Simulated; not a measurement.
Cu16O3: geometry relaxation (part 2 of 4)

Continued. System: Cu16O3 (slab, 19 atoms in the cell). Method: DFT PBE+D3(BJ), scalar-relativistic, plane waves, PAW, no spin polarisation; cutoff 420 eV, 4×4×1 k-mesh, Gaussian smearing of 0.1 eV. The structure derives from an entry of the Crystallography Open Database. The input holds or restrains some coordinates. It belongs to a series of runs on one base structure; here: 1 O3 a cell, tilted, over a bridge Cu-Cu site.

Geometry of the input (Å; fractional positions):
```
5.0394  0.0000  0.0000
0.0000  5.0394  0.0000
0.0000  0.0000  25.0594
Cu 0.2500  0.2500  0.3192
Cu 0.2500  0.7500  0.3192
Cu 0.7500  0.2500  0.3192
Cu 0.7500  0.7500  0.3192
Cu 0.5000  0.5000  0.3903
Cu 0.5000  0.0000  0.3903
Cu 0.0000  0.5000  0.3903
Cu 0.0000  0.0000  0.3903
Cu 0.7500  0.7500  0.4629
Cu 0.7500  0.2500  0.4629
Cu 0.2500  0.7500  0.4629
Cu 0.2500  0.2500  0.4629
Cu 0.0000  0.0000  0.5335
Cu 0.0000  0.5000  0.5335
Cu 0.5000  0.0000  0.5335
Cu 0.5000  0.5000  0.5335
O  -0.2685  0.1446  0.6873
O  -0.0684  0.2897  0.6655
O  0.0000  0.2500  0.6189
```

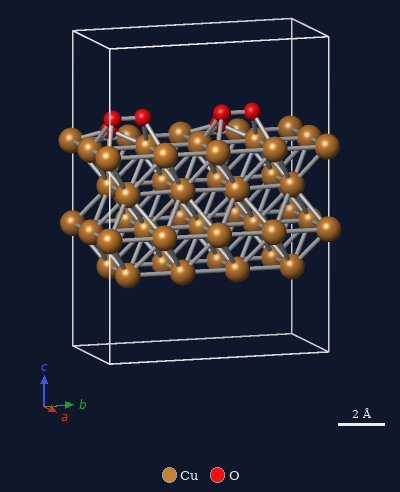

**Figure 1.** The geometry at step 19 of the log (ball-and-stick view of the 1 × 2 repeat of the cell, with the vacuum cut short, seen slightly off an axis).

### What the program printed, continued
```
SCF iter   1: F=—  HF=-107702.021355 eV  |F-HF|=—  |Δ(HF+E_count)|=         —  Δρ=1.70e-3  dr2=6.06e-3  ethr=2.33e-5  p=-0.277 e·Å  D=-7.87e-2 V/Å  ΔV_dip=1.97 eV  dr2_dipole=1.40e-4  V_vac-E_F(+/−)=6.52/4.55 eV  ⟨swp⟩=2.1  Hψ=3367  notcnv=0  defer=250
efield: sawtooth ramp at fractional position 0.9833 (handed on by an earlier solve), width 0.0400; the density the first Hamiltonian is built on has a dipole p = -0.277 e·Å; the dipole correction subtracts the counter field D = -7.87e-2 V/Å, which shifts the + side's vacuum level by +1.97 eV against the − side's; the planar-averaged density in the ramp window peaks in size at 2.6e-5 e/Å³
preconditioner: auto → LDOS  [metal: Δε(μ)=0.060 eV  Ē_g=9.142 eV  σ=0.100 eV  W_gap=0.33  n_scr=138 (ndim 8)  ℏωp=20.5 eV  f_vac=0.640  D(μ)=8.05/eV (n_scr^D=40)  β→1.0]
SCF iter   2: F=—  HF=-107702.020327 eV  |F-HF|=—  |Δ(HF+E_count)|=   1.03e-3  Δρ=5.86e-4  dr2=1.36e-3  ethr=1.88e-6  p=-0.279 e·Å  D=-7.92e-2 V/Å  ΔV_dip=1.99 eV  dr2_dipole=9.99e-6  V_vac-E_F(+/−)=6.53/4.55 eV  ⟨swp⟩=3.0  Hψ=3508  notcnv=0  defer=253
SCF iter   3: F=—  HF=-107702.020264 eV  |F-HF|=—  |Δ(HF+E_count)|=   6.37e-5  Δρ=5.06e-4  dr2=1.21e-3  ethr=4.22e-7  p=-0.278 e·Å  D=-7.91e-2 V/Å  ΔV_dip=1.98 eV  dr2_dipole=7.77e-7  V_vac-E_F(+/−)=6.53/4.55 eV  ⟨swp⟩=2.8  Hψ=3833  notcnv=0  defer=253
SCF iter   4: F=—  HF=-107702.020169 eV  |F-HF|=—  |Δ(HF+E_count)|=   9.50e-5  Δρ=2.56e-4  dr2=3.46e-4  ethr=3.76e-7  p=-0.278 e·Å  D=-7.92e-2 V/Å  ΔV_dip=1.98 eV  dr2_dipole=1.40e-6  V_vac-E_F(+/−)=6.53/4.55 eV  ⟨swp⟩=2.0  Hψ=2326  notcnv=0  defer=253
SCF iter   5: F=—  HF=-107702.020193 eV  |F-HF|=—  |Δ(HF+E_count)|=   2.39e-5  Δρ=2.39e-4  dr2=2.59e-4  ethr=1.07e-7  p=-0.279 e·Å  D=-7.92e-2 V/Å  ΔV_dip=1.99 eV  dr2_dipole=1.81e-6  V_vac-E_F(+/−)=6.53/4.55 eV  ⟨swp⟩=2.0  Hψ=2655  notcnv=0  defer=253
SCF iter   6: F=—  HF=-107702.020219 eV  |F-HF|=—  |Δ(HF+E_count)|=   2.62e-5  Δρ=1.23e-4  dr2=7.81e-5  ethr=8.03e-8  p=-0.279 e·Å  D=-7.92e-2 V/Å  ΔV_dip=1.99 eV  dr2_dipole=2.51e-7  V_vac-E_F(+/−)=6.53/4.55 eV  ⟨swp⟩=2.0  Hψ=2615  notcnv=0  defer=253
SCF iter   7: F=—  HF=-107702.020257 eV  |F-HF|=—  |Δ(HF+E_count)|=   3.79e-5  Δρ=6.22e-5  dr2=1.90e-5  ethr=2.43e-8  p=-0.279 e·Å  D=-7.92e-2 V/Å  ΔV_dip=1.99 eV  dr2_dipole=3.27e-8  V_vac-E_F(+/−)=6.53/4.55 eV  ⟨swp⟩=2.0  Hψ=2656  notcnv=0  defer=253
SCF iter   8: F=—  HF=-107702.020263 eV  |F-HF|=—  |Δ(HF+E_count)|=   5.96e-6  Δρ=3.29e-5  dr2=5.28e-6  ethr=5.90e-9  p=-0.279 e·Å  D=-7.92e-2 V/Å  ΔV_dip=1.99 eV  dr2_dipole=3.65e-7  V_vac-E_F(+/−)=6.53/4.55 eV  ⟨swp⟩=2.0  Hψ=2706  notcnv=0  defer=253
SCF iter   9: F=—  HF=-107702.020266 eV  |F-HF|=—  |Δ(HF+E_count)|=   3.18e-6  Δρ=1.04e-5  dr2=7.31e-7  ethr=1.64e-9  p=-0.279 e·Å  D=-7.92e-2 V/Å  ΔV_dip=1.99 eV  dr2_dipole=1.05e-7  V_vac-E_F(+/−)=6.53/4.55 eV  ⟨swp⟩=2.3  Hψ=2645  notcnv=0  defer=253
SCF iter  10: F=—  HF=-107702.020267 eV  |F-HF|=—  |Δ(HF+E_count)|=   1.38e-6  Δρ=5.84e-6  dr2=2.04e-7  ethr=2.27e-10  p=-0.279 e·Å  D=-7.92e-2 V/Å  ΔV_dip=1.99 eV  dr2_dipole=2.27e-8  V_vac-E_F(+/−)=6.53/4.55 eV  ⟨swp⟩=2.0  Hψ=2636  notcnv=0  defer=253
SCF iter  11: F=-107702.020268 eV  HF=-107702.020268 eV  |F-HF|=2.72e-7  |Δ(HF+E_count)|=   5.00e-7  Δρ=3.66e-6  dr2=7.06e-8  ethr=3.11e-11  p=-0.279 e·Å  D=-7.92e-2 V/Å  ΔV_dip=1.98 eV  dr2_dipole=5.23e-9  V_vac-E_F(+/−)=6.53/4.55 eV  ⟨swp⟩=17.4  Hψ=16047  notcnv=0
SCF 19 converged in 11 iterations: F = -107702.020268 eV  dr2 = 7.06e-8
relax step  19: F+E_penalty+E_count = -107702.02026800 eV  Δ(F+E_penalty+E_count) = -4.568e-4 eV  max|allowed force component| = 2.932e-3 eV/Å  Δτ_max = 0.0132 Å  (11 SCF iters, accepted)
```

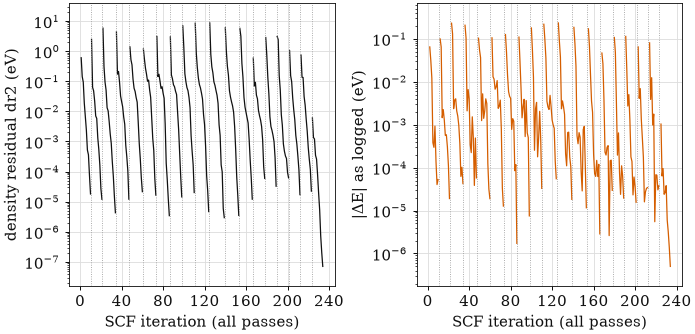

**Figure 2.** Convergence of the self-consistent field: density residual dr2 and size of the energy change against the SCF iteration. The dotted lines part the SCF passes of the relaxation: geometry steps, rejected trials and re-solves on a re-selected basis. The 19 passes take 10 to 15 iterations each, 234 in all.

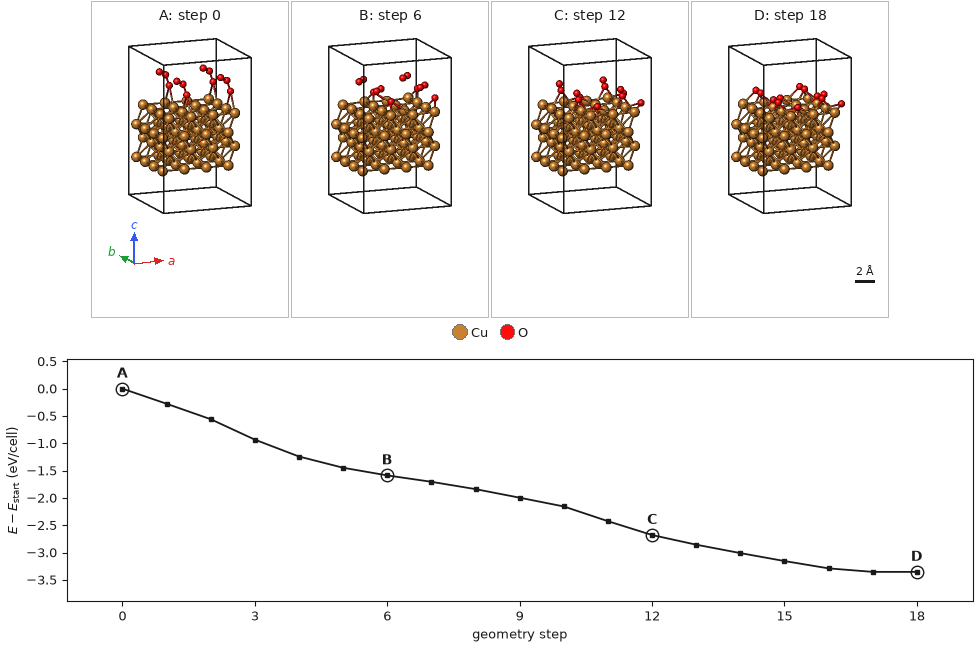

**Figure 3.** Frames of the restrained relaxation (ball-and-stick view of the 2 × 2 repeat of the cell, with the vacuum cut short (origin shifted), seen slightly off an axis) above the curves, on which the letters mark them (the first geometry is step 0 here and step 1 in the log).

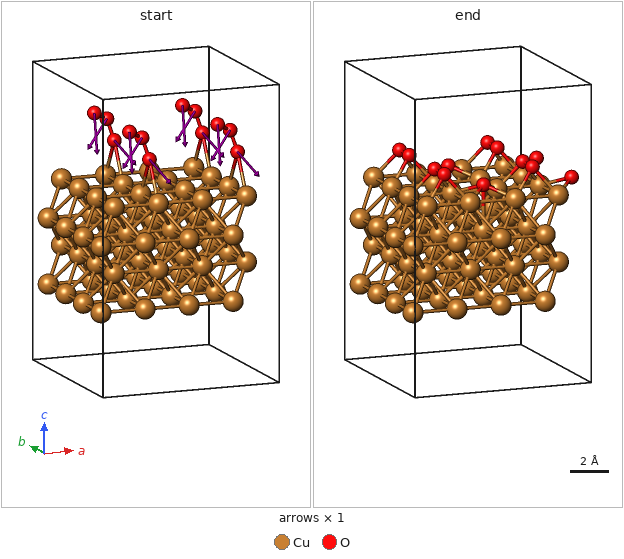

**Figure 4.** Before (left) and after (right) the restrained relaxation, at one scale (ball-and-stick view of the 2 × 2 repeat of the cell, with the vacuum cut short (origin shifted), seen slightly off an axis). The pink arrows give the displacements, at true length. O17 moves most: 2.28 Å. Largest moves by element: O 2.28 Å, Cu 0.09 Å. The cell stays as it was. Distances before and after: Cu13–O17 4.149 → 2.043 Å, Cu16–O18 4.099 → 2.044 Å, Cu15–O17 4.092 → 2.043 Å, Cu12–O19 4.106 → 2.465 Å. New near contacts form: Cu13–O17 (4.15 → 2.04 Å), Cu13–O19 (2.48 → 1.94 Å), Cu14–O18 (3.49 → 2.04 Å), Cu14–O19 (2.48 → 1.94 Å). Near contacts open: O18–O19 (1.23 → 2.77 Å). Among the angles that change: Cu13–O19–Cu14 61.0° → 85.5°. The energy falls by 3.355 eV per cell of the calculation in 18 geometry steps. Largest force component left free by the constraints: 4.3 eV/Å at the start, 0.0029 eV/Å at the end. (Atoms are counted from 1 in the order of the input.)

```
WARN: The output density's exchange-correlation potential varies sharply where the density is thin. Do not read a vacuum level from v_tot or v_xc, or from such a field of the output density. On a cell that repeats whose density bears no net charge and no dipole along the vacuum's axis use v_es (v_loc + v_h of the components); under efield.dipole_correction with no amplitude use v_es + v_field, which holds any external_charges[].barrier, or the levels of the report's work_function block, which leave it out; under a non-zero efield.amplitude the vacuum is tilted and has no level; on a cell that repeats and bears such a dipole with no correction it is tilted too, and efield.dipole_correction with no amplitude gives each side of its ramp a level where efield: is served; in a cell that repeats whose density bears a net charge (total_charge, or a fill off its count) it is curved and has none; of a slab under crystal.periodic whose density bears no net charge use v_es, which has a level on each side, short of where the two are joined; of another it falls or rises all the way out and has none; of a slab beside external_charges read slab_vacuum_level instead, which it has where they leave it neutral. The grid or the basis barely resolves most such structure, and the values can differ between equally converged runs; as a rule a tighter scf.convergence.dr2_threshold does not remove it. Where the density itself ripples (under the LDA too) a higher basis.ecutwfc lessens it. The files hold the spikes' plane waves up to the density's cutoff. Files: v_tot_of_output_density and the like, and their columns of v_z.tsv (output.write_potential); v_xc_of_output_density and the like, and their columns of v_comp_z.tsv (output.write_potential_components). Measured: with its Gaussian average of σ = 0.25 Å subtracted twice, the exchange-correlation potential is over 0.1 eV at 58 of the grid points where the equally averaged density (valence and model cores) is under 1e-3 e/Å³, and 0.247 eV at the most among them, at an averaged density of 1.5e-6 e/Å³. The input density's (outcome.potential() and, of a run that writes arrays, v_tot and v_xc) is over 0.1 eV, so measured, at 1252 points of its own thin density, 0.190 eV at the most. See output.write_potential in the manual, Limitations
SCF converged after 11 iterations
Free energy (F): -107702.020268 eV
Harris-Foulkes:  -107702.020268 eV  (|F-HF|=2.72e-7)
Internal energy: -107701.979885 eV  (E = F + TS)
E sigma→0 (E₀):  -107702.000076 eV
Entropy (-TS):   -0.040383 eV (-2.125 meV/atom)
Fermi energy:    1.420929 eV
Dipole field:    D = -0.079156 V/Å  (p = -0.278386 e·Å, saw-weighted, corrected)
Work function:   Φ+ = 6.5333 eV   Φ− = 4.5498 eV
Levels:          The Fermi level and band energies are counted from a zero that moves with the ramp; work functions are not
--- Per-component energies (eV) ---
  E_band       = -10520.893519
  E_kinetic    = 5316.358496
  E_local      = -817279.796910  (includes V_loc(G=0)·N_el)
  E_nonlocal   = 6401.169543
  E_hartree    = 402280.690209
  E_xc         = -1646.347470
  E_vxc        = -2120.804041  (∫ρ·V_xc dr)
  E_paw        = -27090.508576  (= ΣΔE_a)
  E_vpaw       = -7356.085253  (= ΣTr[D̂ρ^β])
  E_aug_tail   = 0.011283  (compensation charges beyond the density's cutoff)
  E_efield     = 0.011018  (sawtooth field / dipole correction)
  E_vefield    = -43.021495  (∫n·V_field dr)
  E_ewald      = 324323.582891
  E_disp       = -7.150369  (pairwise vdW)
  E_smearing   = -0.040383  (= −TS)
  E_closure    = -0.000000  (closes the sum)
  Σ components = -107702.020268   (vs F -107702.020268, Δ=0.00e0)
--- Forces (eV/Å), atoms counted from 1 ---
  atom   1  Cu    -0.00000194     0.00003935     0.01408799
  atom   2  Cu    -0.00000368    -0.00017202     0.00014316
  atom   3  Cu     0.00000178     0.00001889    -0.01390617
  atom   4  Cu     0.00000651    -0.00010986     0.05455759
  atom   5  Cu    -0.02593241     0.08745894    -0.01211377
  atom   6  Cu    -0.02599164    -0.09075088    -0.01171276
  atom   7  Cu     0.02599280     0.08742285    -0.01190549
  atom   8  Cu     0.02605015    -0.09072041    -0.01146272
  atom   9  Cu     0.00018612     0.00095440    -0.00008134
  atom  10  Cu     0.00038643     0.00007303     0.00111796
  atom  11  Cu    -0.00032614    -0.00021811    -0.00002365
  atom  12  Cu    -0.00035361     0.00078525     0.00006791
  atom  13  Cu    -0.00032906     0.00045868    -0.00118020
  atom  14  Cu     0.00218223     0.00014311    -0.00293234
  atom  15  Cu     0.00068320    -0.00038863    -0.00177884
  atom  16  Cu    -0.00200470     0.00099689    -0.00276363
  atom  17  O     -0.00057139     0.00236891     0.00158447
  atom  18  O     -0.00012817     0.00179498     0.00097381
  atom  19  O      0.00015492    -0.00022065    -0.00273921
  max |Σ_I F_I| component: 6.72e-5 eV/Å
--- Band table (eV; the first three rows and the last of 10) ---
  k-point 0: bands = ["-111.2480", "-111.2415", "-111.2412", "-111.2412", "-111.2356", "-111.1746", "-111.0520", "-111.0418", "-110.9944", "-110.9885", "-110.9877", "-110.9817", "-110.8164", "-110.8030", "-110.7988", "-110.7941", "-68.6742", "-68.6620", "-68.6605", "-68.6559", "-68.6345", "-68.6247", "-68.6171", "-68.6005", "-68.5978", "-68.5973", "-68.5958", "-68.5909", "-68.5887", "-68.5881", "-68.5766", "-68.5588", "-68.5436", "-68.5185", "-68.4833", "-68.4701", "-68.4602", "-68.4289", "-68.4192", "-68.4140",
      "-68.4128", "-68.4087", "-68.4078", "-68.3980", "-68.3932", "-68.3760", "-68.3558", "-68.3361", "-68.3073", "-68.2967", "-68.2805", "-68.2733", "-68.2396", "-68.2388", "-68.2285", "-68.2262", "-68.1727", "-68.1718", "-68.1659", "-68.1633", "-68.1607", "-68.1493", "-68.1455", "-68.1415", "-21.4257", "-17.2762", "-13.7463", "-7.5558", "-6.4261", "-5.5105", "-5.4042", "-4.7683", "-4.4804", "-3.9382", "-3.6559", "-3.6401", "-3.6232", "-3.5922", "-3.4782", "-3.4032",
      "-3.2770", "-3.2639", "-2.9799", "-2.9603", "-2.9272", "-2.8873", "-2.8779", "-2.5746", "-2.5661", "-2.5040", "-2.4884", "-2.3756", "-2.2117", "-2.1929", "-2.0335", "-2.0040", "-1.8817", "-1.8711", "-1.8085", "-1.7789", "-1.7459", "-1.6634", "-1.6227", "-1.6058", "-1.5044", "-1.4736", "-1.4721", "-1.4646", "-1.4488", "-1.4445", "-1.4434", "-1.4249", "-1.3863", "-1.3678", "-1.2462", "-1.2303", "-1.1665", "-1.0440", "-0.9956", "-0.9786",
      "-0.9164", "-0.9054", "-0.8873", "-0.7180", "-0.6894", "-0.6690", "-0.6663", "-0.5502", "-0.5341", "-0.5173", "-0.4912", "-0.4320", "-0.4303", "-0.4279", "-0.4144", "-0.3998", "-0.3722", "-0.3666", "-0.2705", "-0.2371", "-0.2287", "-0.2027", "-0.1948", "-0.1712", "-0.1574", "-0.1213", "-0.1150", "-0.0802", "-0.0680", "-0.0611", "0.0571", "0.0851", "0.1769", "0.3374", "0.4258", "0.6549", "1.0407", "1.1348", "1.1902", "1.2129",
      "1.2134", "1.3368", "1.3881", "1.3887", "1.4515", "2.3421", "4.0789", "4.2949", "4.3258", "4.8207", "5.0754", "5.6051", "5.7958", "5.9549", "6.5253", "7.0548", "7.1296", "7.3153", "7.3347", "7.6751", "8.0414", "8.3256", "8.3931", "8.6281", "9.1560", "9.2113", "9.3893", "9.7044", "9.8481", "10.0646", "10.0698", "10.2830", "10.4760", "10.9552"]
```

Time and hardware: the PBE+D3(BJ) relaxation behind this (19 atoms in its input) took 4.6 min (wall time) on 8 threads of Intel Xeon 6975P-C (Granite Rapids), with a peak memory of 4.2 GiB. Launch command: `dft run input.yaml --threads 8 --pin off --max-ram 20480MiB --backend cpu --events-out ev --progress --plain --runs-dir out`. The host was shared, and the program was a development build.
